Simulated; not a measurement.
# NaC (doublet): PBE, BLYP, r2SCAN, B97M-V, PBE0, B3LYP, wB97M-V over vertical spin and charge gaps, def2-QZVPP

How well do these functionals follow the top wave-function level for NaC (doublet) over vertical spin and charge gaps?

Computed with an electronic-structure code, Gaussian basis. Level: def2-QZVPP, all electrons in the functionals.

Plan: PBE, BLYP, r2SCAN, B97M-V, PBE0, B3LYP, wB97M-V, at charge 0, doublet; charge 0, quartet; charge 1, singlet; charge 1, triplet.

2 further runs of the same task are left out: 2 set aside as unsound or not needed.

### 1 What is computed

The geometry is a PBE0/def2-TZVP stationary point (not a proven minimum).

2 atoms, charge 0, spin multiplicity 2.

Atoms are counted from 1 here; the program's logs count them from 0.

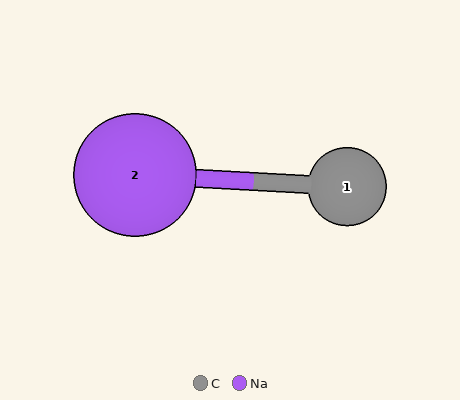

The geometry (carbon grey, sodium purple); atoms are numbered from 1 in the order of the file.

No dispersion term is added; B97M-V, wB97M-V hold VV10 nonlocal correlation. B3LYP takes the VWN-RPA correlation.

The geometry shown and the zero of energy belong to the point charge 0, doublet. The yardstick, UCCSD(T), and other wave-function levels (R restricted, U unrestricted, valence and pair active spaces) come from earlier runs.

### 2 PBE, charge 0, doublet

File in.yaml:

```yaml
crystal:
  periodic: [false, false, false]
  atoms:
    - {symbol: C, position_ang: [0.000000, 0.000000, 0.000000]}
    - {symbol: Na, position_ang: [0.000000, 0.000000, 2.280800]}
basis:
  gaussian: {orbitals: "def2-QZVPP.json"}
magnetization: {spin_polarized: true, initial_magnetization: 1}
hamiltonian: {xc: {name: PBE}}
output: {orbitals: {seedname: orbitals}}
```

The run is started by

```bash
$ dft run in.yaml --threads 1 --pin off --events-out ev --progress --plain --max-ram 2393MiB
```

The log of the run (excerpt; [...] marks lines left out):

```text
Functional definition: PBE
  name "PBE"
  cite "Perdew, Burke & Ernzerhof, Phys. Rev. Lett. 77, 3865 (1996) doi:10.1103/PhysRevLett.77.3865"
  parent pbe
[...]
510 factors; their error is unknown
[...]
mean field -5442.98566743 eV, -200.0260338898 hartree, gradient 1.1e-5 eV, S^2 1.686136; 20 other end points of the search recorded, 0 dependent functions left out
reference -5442.98572240 eV, -200.0260359100 hartree; 9, 8 occupied and 106, 107 virtual orbitals, 510 factors
Total energy: -5442.98572240 eV, -200.0260359100 hartree
```

It took 29 s on 1 thread of Arm Neoverse V1, shared host.

From the report: ⟨S²⟩ of the determinant 1.686 (pure doublet: 0.75). The determinant is far from a pure spin state, so its energy mixes those of several spin states (harmless only where they are near-degenerate, as at dissociation).

### 3 PBE, charge 0, quartet

in.yaml: that of step 2 with these lines changed.

```diff
@@ -7,3 +7,3 @@
   gaussian: {orbitals: "def2-QZVPP.json"}
-magnetization: {spin_polarized: true, initial_magnetization: 1}
+magnetization: {spin_polarized: true, initial_magnetization: 3}
 hamiltonian: {xc: {name: PBE}}
```

Launched as before.

The log of the run (excerpt; [...] marks lines left out):

```text
Functional definition: PBE
  name "PBE"
  cite "Perdew, Burke & Ernzerhof, Phys. Rev. Lett. 77, 3865 (1996) doi:10.1103/PhysRevLett.77.3865"
  parent pbe
[...]
510 factors; their error is unknown
[...]
mean field -5443.51674985 eV, -200.0455508087 hartree, gradient 9.8e-6 eV, S^2 3.752206; 3 other end points of the search recorded, 0 dependent functions left out
reference -5443.51681462 eV, -200.0455531890 hartree; 10, 7 occupied and 105, 108 virtual orbitals, 510 factors
Total energy: -5443.51681462 eV, -200.0455531890 hartree
```

Wall time 5 s (1 thread of Arm Neoverse V1, shared host).

From the report: ⟨S²⟩ of the determinant 3.752 (pure quartet: 3.75).

From charge 0, doublet: -51.2 kJ/mol.

### 4 PBE, charge 1, singlet

in.yaml: that of step 3 with these lines changed.

```diff
@@ -7,3 +7,4 @@
   gaussian: {orbitals: "def2-QZVPP.json"}
-magnetization: {spin_polarized: true, initial_magnetization: 3}
+total_charge: 1
+magnetization: {spin_polarized: true, initial_magnetization: 0}
 hamiltonian: {xc: {name: PBE}}
```

The command is unchanged.

The log of the run (excerpt; [...] marks lines left out):

```text
Functional definition: PBE
  name "PBE"
  cite "Perdew, Burke & Ernzerhof, Phys. Rev. Lett. 77, 3865 (1996) doi:10.1103/PhysRevLett.77.3865"
  parent pbe
[...]
510 factors; their error is unknown
[...]
mean field -5435.80732293 eV, -199.7622345952 hartree, gradient 9.8e-6 eV, S^2 0.988591; 16 other end points of the search recorded, 0 dependent functions left out
reference -5435.80735869 eV, -199.7622359091 hartree; 8, 8 occupied and 107, 107 virtual orbitals, 510 factors
Total energy: -5435.80735869 eV, -199.7622359091 hartree
```

Run time: 21 s. Hardware: 1 thread of Arm Neoverse V1, shared host.

From the report: ⟨S²⟩ of the determinant 0.989 (pure singlet: 0.00). The determinant is far from a pure spin state, so its energy mixes those of several spin states (harmless only where they are near-degenerate, as at dissociation).

From charge 0, doublet: +692.6 kJ/mol.

### 5 PBE, charge 1, triplet

in.yaml: that of step 4 with these lines changed.

```diff
@@ -8,3 +8,3 @@
 total_charge: 1
-magnetization: {spin_polarized: true, initial_magnetization: 0}
+magnetization: {spin_polarized: true, initial_magnetization: 2}
 hamiltonian: {xc: {name: PBE}}
```

Same command.

The log of the run (excerpt; [...] marks lines left out):

```text
Functional definition: PBE
  name "PBE"
  cite "Perdew, Burke & Ernzerhof, Phys. Rev. Lett. 77, 3865 (1996) doi:10.1103/PhysRevLett.77.3865"
  parent pbe
[...]
510 factors; their error is unknown
[...]
mean field -5436.16104569 eV, -199.7752336670 hartree, gradient 2.2e-5 eV, S^2 2.002634; 7 other end points of the search recorded, 0 dependent functions left out
reference -5436.16108477 eV, -199.7752351028 hartree; 9, 7 occupied and 106, 108 virtual orbitals, 510 factors
Total energy: -5436.16108477 eV, -199.7752351028 hartree
```

Run time: 6.5 s. Hardware: 1 thread of Arm Neoverse V1, shared host.

From the report: ⟨S²⟩ of the determinant 2.003 (pure triplet: 2.00).

From charge 0, doublet: +658.5 kJ/mol.

### 6 BLYP, charge 0, doublet

File in.yaml:

```yaml
crystal:
  periodic: [false, false, false]
  atoms:
    - {symbol: C, position_ang: [0.000000, 0.000000, 0.000000]}
    - {symbol: Na, position_ang: [0.000000, 0.000000, 2.280800]}
basis:
  gaussian: {orbitals: "def2-QZVPP.json"}
magnetization: {spin_polarized: true, initial_magnetization: 1}
hamiltonian: {xc: {name: BLYP}}
```

The command is unchanged.

The log of the run (excerpt; [...] marks lines left out):

```text
Functional definition: BLYP
  name "BLYP"
  cite "Becke, Phys. Rev. A 38, 3098 (1988) doi:10.1103/PhysRevA.38.3098"
  cite "Lee, Yang & Parr, Phys. Rev. B 37, 785 (1988) doi:10.1103/PhysRevB.37.785"
[...]
510 factors; their error is unknown
[...]
mean field -5447.47430545 eV, -200.1909882947 hartree, gradient 2.6e-6 eV, S^2 1.660591; 14 other end points of the search recorded, 0 dependent functions left out
reference -5447.47458241 eV, -200.1909984727 hartree; 9, 8 occupied and 106, 107 virtual orbitals, 510 factors
Total energy: -5447.47458241 eV, -200.1909984727 hartree
```

Run time: 35 s. Hardware: 1 thread of Arm Neoverse V1, shared host.

From the report: ⟨S²⟩ of the determinant 1.661 (pure doublet: 0.75). The determinant is far from a pure spin state, so its energy mixes those of several spin states (harmless only where they are near-degenerate, as at dissociation).

### 7 BLYP, charge 0, quartet

in.yaml: that of step 6 with these lines changed.

```diff
@@ -7,3 +7,3 @@
   gaussian: {orbitals: "def2-QZVPP.json"}
-magnetization: {spin_polarized: true, initial_magnetization: 1}
+magnetization: {spin_polarized: true, initial_magnetization: 3}
 hamiltonian: {xc: {name: BLYP}}
```

Same command.

The log of the run (excerpt; [...] marks lines left out):

```text
Functional definition: BLYP
  name "BLYP"
  cite "Becke, Phys. Rev. A 38, 3098 (1988) doi:10.1103/PhysRevA.38.3098"
  cite "Lee, Yang & Parr, Phys. Rev. B 37, 785 (1988) doi:10.1103/PhysRevB.37.785"
[...]
510 factors; their error is unknown
[...]
mean field -5447.85953222 eV, -200.2051451174 hartree, gradient 1.7e-5 eV, S^2 3.753095; 4 other end points of the search recorded, 0 dependent functions left out
reference -5447.85981488 eV, -200.2051555047 hartree; 10, 7 occupied and 105, 108 virtual orbitals, 510 factors
Total energy: -5447.85981488 eV, -200.2051555047 hartree
```

Run time: 6 s. Hardware: 1 thread of Arm Neoverse V1, shared host.

From the report: ⟨S²⟩ of the determinant 3.753 (pure quartet: 3.75).

From charge 0, doublet: -37.2 kJ/mol.

### 8 BLYP, charge 1, singlet

in.yaml: that of step 7 with these lines changed.

```diff
@@ -7,3 +7,4 @@
   gaussian: {orbitals: "def2-QZVPP.json"}
-magnetization: {spin_polarized: true, initial_magnetization: 3}
+total_charge: 1
+magnetization: {spin_polarized: true, initial_magnetization: 0}
 hamiltonian: {xc: {name: BLYP}}
```

Launched as before.

The log of the run (excerpt; [...] marks lines left out):

```text
Functional definition: BLYP
  name "BLYP"
  cite "Becke, Phys. Rev. A 38, 3098 (1988) doi:10.1103/PhysRevA.38.3098"
  cite "Lee, Yang & Parr, Phys. Rev. B 37, 785 (1988) doi:10.1103/PhysRevB.37.785"
[...]
510 factors; their error is unknown
[...]
mean field -5440.42721872 eV, -199.9320126341 hartree, gradient 6.4e-6 eV, S^2 0.984380; 13 other end points of the search recorded, 0 dependent functions left out
reference -5440.42747812 eV, -199.9320221669 hartree; 8, 8 occupied and 107, 107 virtual orbitals, 510 factors
Total energy: -5440.42747812 eV, -199.9320221669 hartree
```

Wall time 23 s (1 thread of Arm Neoverse V1, shared host).

From the report: ⟨S²⟩ of the determinant 0.984 (pure singlet: 0.00). The determinant is far from a pure spin state, so its energy mixes those of several spin states (harmless only where they are near-degenerate, as at dissociation).

From charge 0, doublet: +679.9 kJ/mol.

### 9 BLYP, charge 1, triplet

in.yaml: that of step 8 with these lines changed.

```diff
@@ -8,3 +8,3 @@
 total_charge: 1
-magnetization: {spin_polarized: true, initial_magnetization: 0}
+magnetization: {spin_polarized: true, initial_magnetization: 2}
 hamiltonian: {xc: {name: BLYP}}
```

Launched as before.

The log of the run (excerpt; [...] marks lines left out):

```text
Functional definition: BLYP
  name "BLYP"
  cite "Becke, Phys. Rev. A 38, 3098 (1988) doi:10.1103/PhysRevA.38.3098"
  cite "Lee, Yang & Parr, Phys. Rev. B 37, 785 (1988) doi:10.1103/PhysRevB.37.785"
[...]
510 factors; their error is unknown
[...]
mean field -5440.73057246 eV, -199.9431606782 hartree, gradient 1.8e-5 eV, S^2 2.002804; 7 other end points of the search recorded, 0 dependent functions left out
reference -5440.73082946 eV, -199.9431701230 hartree; 9, 7 occupied and 106, 108 virtual orbitals, 510 factors
Total energy: -5440.73082946 eV, -199.9431701230 hartree
```

Run time: 7.5 s. Hardware: 1 thread of Arm Neoverse V1, shared host.

From the report: ⟨S²⟩ of the determinant 2.003 (pure triplet: 2.00).

From charge 0, doublet: +650.7 kJ/mol.

### 10 r2SCAN, charge 0, doublet

File in.yaml:

```yaml
crystal:
  periodic: [false, false, false]
  atoms:
    - {symbol: C, position_ang: [0.000000, 0.000000, 0.000000]}
    - {symbol: Na, position_ang: [0.000000, 0.000000, 2.280800]}
basis:
  gaussian: {orbitals: "def2-QZVPP.json"}
magnetization: {spin_polarized: true, initial_magnetization: 1}
hamiltonian: {xc: {name: r2SCAN}}
```

Same command.

The log of the run (excerpt; [...] marks lines left out):

```text
Functional definition: r2SCAN
  name "r2SCAN"
  cite "Furness, Kaplan, Ning, Perdew & Sun, J. Phys. Chem. Lett. 11, 8208 (2020) doi:10.1021/acs.jpclett.0c02405"
  cite "Furness, Kaplan, Ning, Perdew & Sun, J. Phys. Chem. Lett. 11, 9248 (2020) doi:10.1021/acs.jpclett.0c03077"
  parent r2scan
[...]
510 factors; their error is unknown
[...]
mean field -5446.23391231 eV, -200.1454046876 hartree, gradient 9.1e-6 eV, S^2 1.736854; 19 other end points of the search recorded, 0 dependent functions left out
reference -5446.23394683 eV, -200.1454059562 hartree; 9, 8 occupied and 106, 107 virtual orbitals, 510 factors
Total energy: -5446.23394683 eV, -200.1454059562 hartree
```

Run time: 53 s. Hardware: 1 thread of Arm Neoverse V1, shared host.

From the report: ⟨S²⟩ of the determinant 1.737 (pure doublet: 0.75). The determinant is far from a pure spin state, so its energy mixes those of several spin states (harmless only where they are near-degenerate, as at dissociation).

### 11 r2SCAN, charge 0, quartet

in.yaml: that of step 10 with these lines changed.

```diff
@@ -7,3 +7,3 @@
   gaussian: {orbitals: "def2-QZVPP.json"}
-magnetization: {spin_polarized: true, initial_magnetization: 1}
+magnetization: {spin_polarized: true, initial_magnetization: 3}
 hamiltonian: {xc: {name: r2SCAN}}
```

Same command.

The log of the run (excerpt; [...] marks lines left out):

```text
Functional definition: r2SCAN
  name "r2SCAN"
  cite "Furness, Kaplan, Ning, Perdew & Sun, J. Phys. Chem. Lett. 11, 8208 (2020) doi:10.1021/acs.jpclett.0c02405"
  cite "Furness, Kaplan, Ning, Perdew & Sun, J. Phys. Chem. Lett. 11, 9248 (2020) doi:10.1021/acs.jpclett.0c03077"
  parent r2scan
[...]
510 factors; their error is unknown
[...]
mean field -5446.83400155 eV, -200.1674575602 hartree, gradient 7.5e-5 eV, S^2 3.753863; 0 other end points of the search recorded, 0 dependent functions left out
reference -5446.83403599 eV, -200.1674588260 hartree; 10, 7 occupied and 105, 108 virtual orbitals, 510 factors
Total energy: -5446.83403599 eV, -200.1674588260 hartree
```

Run time: 4.7 s. Hardware: 1 thread of Arm Neoverse V1, shared host.

From the report: ⟨S²⟩ of the determinant 3.754 (pure quartet: 3.75).

From charge 0, doublet: -57.9 kJ/mol.

### 12 r2SCAN, charge 1, singlet

in.yaml: that of step 11 with these lines changed.

```diff
@@ -7,3 +7,4 @@
   gaussian: {orbitals: "def2-QZVPP.json"}
-magnetization: {spin_polarized: true, initial_magnetization: 3}
+total_charge: 1
+magnetization: {spin_polarized: true, initial_magnetization: 0}
 hamiltonian: {xc: {name: r2SCAN}}
```

Launched as before.

The log of the run (excerpt; [...] marks lines left out):

```text
Functional definition: r2SCAN
  name "r2SCAN"
  cite "Furness, Kaplan, Ning, Perdew & Sun, J. Phys. Chem. Lett. 11, 8208 (2020) doi:10.1021/acs.jpclett.0c02405"
  cite "Furness, Kaplan, Ning, Perdew & Sun, J. Phys. Chem. Lett. 11, 9248 (2020) doi:10.1021/acs.jpclett.0c03077"
  parent r2scan
[...]
510 factors; their error is unknown
[...]
mean field -5439.10465793 eV, -199.8834094212 hartree, gradient 1.9e-6 eV, S^2 1.001665; 14 other end points of the search recorded, 0 dependent functions left out
reference -5439.10467034 eV, -199.8834098776 hartree; 8, 8 occupied and 107, 107 virtual orbitals, 510 factors
Total energy: -5439.10467034 eV, -199.8834098776 hartree
```

Run time: 46 s. Hardware: 1 thread of Arm Neoverse V1, shared host.

From the report: ⟨S²⟩ of the determinant 1.002 (pure singlet: 0.00). The determinant is far from a pure spin state, so its energy mixes those of several spin states (harmless only where they are near-degenerate, as at dissociation).

From charge 0, doublet: +687.9 kJ/mol.

### 13 r2SCAN, charge 1, triplet

in.yaml: that of step 12 with these lines changed.

```diff
@@ -8,3 +8,3 @@
 total_charge: 1
-magnetization: {spin_polarized: true, initial_magnetization: 0}
+magnetization: {spin_polarized: true, initial_magnetization: 2}
 hamiltonian: {xc: {name: r2SCAN}}
```

Launched as before.

The log of the run (excerpt; [...] marks lines left out):

```text
Functional definition: r2SCAN
  name "r2SCAN"
  cite "Furness, Kaplan, Ning, Perdew & Sun, J. Phys. Chem. Lett. 11, 8208 (2020) doi:10.1021/acs.jpclett.0c02405"
  cite "Furness, Kaplan, Ning, Perdew & Sun, J. Phys. Chem. Lett. 11, 9248 (2020) doi:10.1021/acs.jpclett.0c03077"
  parent r2scan
[...]
510 factors; their error is unknown
[...]
mean field -5439.60673653 eV, -199.9018604697 hartree, gradient 1.8e-5 eV, S^2 2.005910; 6 other end points of the search recorded, 0 dependent functions left out
reference -5439.60674925 eV, -199.9018609372 hartree; 9, 7 occupied and 106, 108 virtual orbitals, 510 factors
Total energy: -5439.60674925 eV, -199.9018609372 hartree
```

Wall time 20 s (1 thread of Arm Neoverse V1, shared host).

From the report: ⟨S²⟩ of the determinant 2.006 (pure triplet: 2.00).

From charge 0, doublet: +639.4 kJ/mol.

### 14 B97M-V, charge 0, doublet

File in.yaml:

```yaml
crystal:
  periodic: [false, false, false]
  atoms:
    - {symbol: C, position_ang: [0.000000, 0.000000, 0.000000]}
    - {symbol: Na, position_ang: [0.000000, 0.000000, 2.280800]}
basis:
  gaussian: {orbitals: "def2-QZVPP.json"}
magnetization: {spin_polarized: true, initial_magnetization: 1}
hamiltonian: {xc: {name: B97M-V}}
```

The command is unchanged.

The log of the run (excerpt; [...] marks lines left out):

```text
Functional definition: B97M-V
  name "B97M-V"
  cite "Mardirossian & Head-Gordon, J. Chem. Phys. 142, 074111 (2015) doi:10.1063/1.4907719"
  cite "Becke, J. Chem. Phys. 107, 8554 (1997) doi:10.1063/1.475007"
  cite "Vydrov & Van Voorhis, J. Chem. Phys. 133, 244103 (2010) doi:10.1063/1.3521275"
  # Of w^i u^j: cxij and so on, Table III.
[...]
  gx(w, u) = cx00 + cx01*u + cx02*u^2 + (cx10 + cx11*u)*w
[...]
  gos(w, u) = cos00 + cos01*u + cos03*u^3 + cos10*w + cos32*w^3*u^2
[...]
      + integral(e_c_pw_mod_opposite_spin*gos(b97_w_opposite, b97_u_opposite)) + vv10(b, c)
510 factors; their error is unknown
[...]
mean field -5446.36426574 eV, -200.1501950878 hartree, gradient 8.7e-6 eV, S^2 1.661246; 16 other end points of the search recorded, 0 dependent functions left out
reference -5446.36434612 eV, -200.1501980417 hartree; 9, 8 occupied and 106, 107 virtual orbitals, 510 factors
Total energy: -5446.36434612 eV, -200.1501980417 hartree
```

Run time: 69 s. Hardware: 1 thread of Arm Neoverse V1, shared host; peak memory 0.31 GiB.

From the report: ⟨S²⟩ of the determinant 1.661 (pure doublet: 0.75). The determinant is far from a pure spin state, so its energy mixes those of several spin states (harmless only where they are near-degenerate, as at dissociation).

### 15 B97M-V, charge 0, quartet

in.yaml: that of step 14 with these lines changed.

```diff
@@ -7,3 +7,3 @@
   gaussian: {orbitals: "def2-QZVPP.json"}
-magnetization: {spin_polarized: true, initial_magnetization: 1}
+magnetization: {spin_polarized: true, initial_magnetization: 3}
 hamiltonian: {xc: {name: B97M-V}}
```

Launched as before.

The log of the run (excerpt; [...] marks lines left out):

```text
Functional definition: B97M-V
  name "B97M-V"
  cite "Mardirossian & Head-Gordon, J. Chem. Phys. 142, 074111 (2015) doi:10.1063/1.4907719"
  cite "Becke, J. Chem. Phys. 107, 8554 (1997) doi:10.1063/1.475007"
  cite "Vydrov & Van Voorhis, J. Chem. Phys. 133, 244103 (2010) doi:10.1063/1.3521275"
  # Of w^i u^j: cxij and so on, Table III.
[...]
  gx(w, u) = cx00 + cx01*u + cx02*u^2 + (cx10 + cx11*u)*w
[...]
  gos(w, u) = cos00 + cos01*u + cos03*u^3 + cos10*w + cos32*w^3*u^2
[...]
      + integral(e_c_pw_mod_opposite_spin*gos(b97_w_opposite, b97_u_opposite)) + vv10(b, c)
510 factors; their error is unknown
[...]
mean field -5447.22373216 eV, -200.1817798960 hartree, gradient 7.7e-6 eV, S^2 3.757232; 4 other end points of the search recorded, 0 dependent functions left out
reference -5447.22382182 eV, -200.1817831910 hartree; 10, 7 occupied and 105, 108 virtual orbitals, 510 factors
Total energy: -5447.22382182 eV, -200.1817831910 hartree
```

Wall time 18 s (1 thread of Arm Neoverse V1, shared host); peak memory 0.27 GiB.

From the report: ⟨S²⟩ of the determinant 3.757 (pure quartet: 3.75).

From charge 0, doublet: -82.9 kJ/mol.

### 16 B97M-V, charge 1, singlet

in.yaml: that of step 15 with these lines changed.

```diff
@@ -7,3 +7,4 @@
   gaussian: {orbitals: "def2-QZVPP.json"}
-magnetization: {spin_polarized: true, initial_magnetization: 3}
+total_charge: 1
+magnetization: {spin_polarized: true, initial_magnetization: 0}
 hamiltonian: {xc: {name: B97M-V}}
```

Launched as before.

The log of the run (excerpt; [...] marks lines left out):

```text
Functional definition: B97M-V
  name "B97M-V"
  cite "Mardirossian & Head-Gordon, J. Chem. Phys. 142, 074111 (2015) doi:10.1063/1.4907719"
  cite "Becke, J. Chem. Phys. 107, 8554 (1997) doi:10.1063/1.475007"
  cite "Vydrov & Van Voorhis, J. Chem. Phys. 133, 244103 (2010) doi:10.1063/1.3521275"
  # Of w^i u^j: cxij and so on, Table III.
[...]
  gx(w, u) = cx00 + cx01*u + cx02*u^2 + (cx10 + cx11*u)*w
[...]
  gos(w, u) = cos00 + cos01*u + cos03*u^3 + cos10*w + cos32*w^3*u^2
[...]
      + integral(e_c_pw_mod_opposite_spin*gos(b97_w_opposite, b97_u_opposite)) + vv10(b, c)
510 factors; their error is unknown
[...]
mean field -5439.29646551 eV, -199.8904582201 hartree, gradient 9.0e-6 eV, S^2 0.978132; 15 other end points of the search recorded, 0 dependent functions left out
reference -5439.29651597 eV, -199.8904600743 hartree; 8, 8 occupied and 107, 107 virtual orbitals, 510 factors
Total energy: -5439.29651597 eV, -199.8904600743 hartree
```

Run time: 68 s. Hardware: 1 thread of Arm Neoverse V1, shared host; peak memory 0.31 GiB.

From the report: ⟨S²⟩ of the determinant 0.978 (pure singlet: 0.00). The determinant is far from a pure spin state, so its energy mixes those of several spin states (harmless only where they are near-degenerate, as at dissociation).

From charge 0, doublet: +681.9 kJ/mol.

### 17 B97M-V, charge 1, triplet

in.yaml: that of step 16 with these lines changed.

```diff
@@ -8,3 +8,3 @@
 total_charge: 1
-magnetization: {spin_polarized: true, initial_magnetization: 0}
+magnetization: {spin_polarized: true, initial_magnetization: 2}
 hamiltonian: {xc: {name: B97M-V}}
```

Launched as before.

The log of the run (excerpt; [...] marks lines left out):

```text
Functional definition: B97M-V
  name "B97M-V"
  cite "Mardirossian & Head-Gordon, J. Chem. Phys. 142, 074111 (2015) doi:10.1063/1.4907719"
  cite "Becke, J. Chem. Phys. 107, 8554 (1997) doi:10.1063/1.475007"
  cite "Vydrov & Van Voorhis, J. Chem. Phys. 133, 244103 (2010) doi:10.1063/1.3521275"
  # Of w^i u^j: cxij and so on, Table III.
[...]
  gx(w, u) = cx00 + cx01*u + cx02*u^2 + (cx10 + cx11*u)*w
[...]
  gos(w, u) = cos00 + cos01*u + cos03*u^3 + cos10*w + cos32*w^3*u^2
[...]
      + integral(e_c_pw_mod_opposite_spin*gos(b97_w_opposite, b97_u_opposite)) + vv10(b, c)
510 factors; their error is unknown
[...]
mean field -5440.00839569 eV, -199.9166211715 hartree, gradient 1.4e-5 eV, S^2 2.004454; 8 other end points of the search recorded, 0 dependent functions left out
reference -5440.00844857 eV, -199.9166231147 hartree; 9, 7 occupied and 106, 108 virtual orbitals, 510 factors
Total energy: -5440.00844857 eV, -199.9166231147 hartree
```

Wall time 22 s (1 thread of Arm Neoverse V1, shared host); peak memory 0.27 GiB.

From the report: ⟨S²⟩ of the determinant 2.004 (pure triplet: 2.00).

From charge 0, doublet: +613.3 kJ/mol.

[end of part 1 of 2]
